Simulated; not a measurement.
# Which axis? Three views of La₅Si₃

La₅Si₃ (space group I4/mcm, No. 140), with a = 8.072 Å and c = 14.155 Å. This is the relaxed structure, by RPBE.

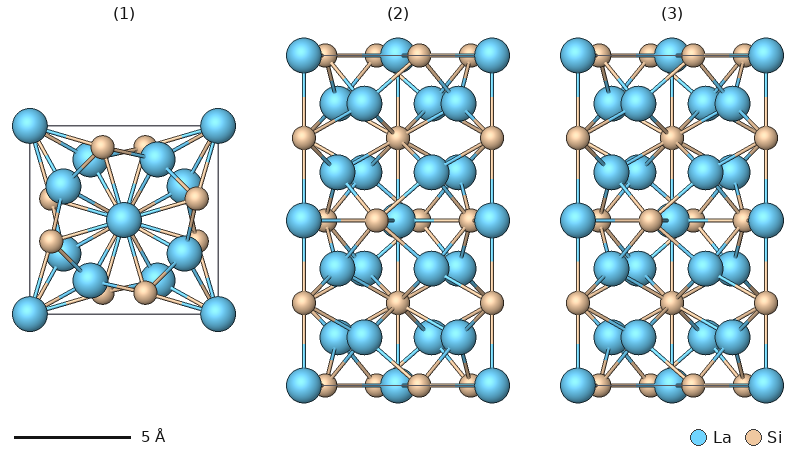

**Which panel looks down c?** Panel (1). Down c the outline of a tetragonal cell is a square, 8.07 Å on a side. The other two show rectangles of 8.07 by 14.16 Å.

Atoms that lie behind one another merge in such a view: the 53 balls drawn show at 43 places down a, 43 places down b and 21 places down c.

The run (cell relaxation, RPBE, La5Si3, 16 atoms, k-mesh 6×6×6, cutoff 420 eV) took 3.7 min on 4 threads of Arm Neoverse V2, shared host.
